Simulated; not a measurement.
# Al: vibrational heat capacity

Aluminum (Al, space group Fm3̄m, No. 225); a = 3.978 Å. The phonons behind the curve were computed with LDA by density-functional perturbation theory on 4 × 4 × 4 wavevectors (a plane-wave cutoff of 599 eV and 20 × 20 × 20 k-points), at the computed lattice constants.

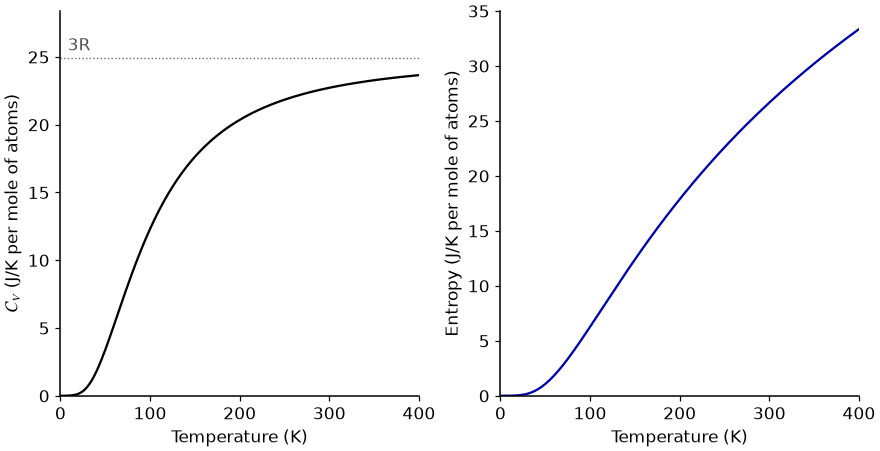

At 300 K the heat capacity is 22.7 J/K per mole of atoms, 91 % of the classical 3R = 24.9. Half of 3R is reached at 101 K and 90 % at 282 K. The highest phonon frequency is 332 cm⁻¹, which corresponds to 477 K: far below that temperature the stiffest modes are hardly excited. The vibrational entropy at 300 K is 26.7 J/K per mole of atoms. The calculation is harmonic and at constant volume, so a measured heat capacity at constant pressure lies somewhat higher at high temperature.

Cost of the run (DFPT phonons, LDA, Al, 1 atom, k-mesh 20×20×20, cutoff 598.7 eV, q-mesh 4×4×4): 41 s of wall time on 4 threads of Arm Neoverse V2, shared host.
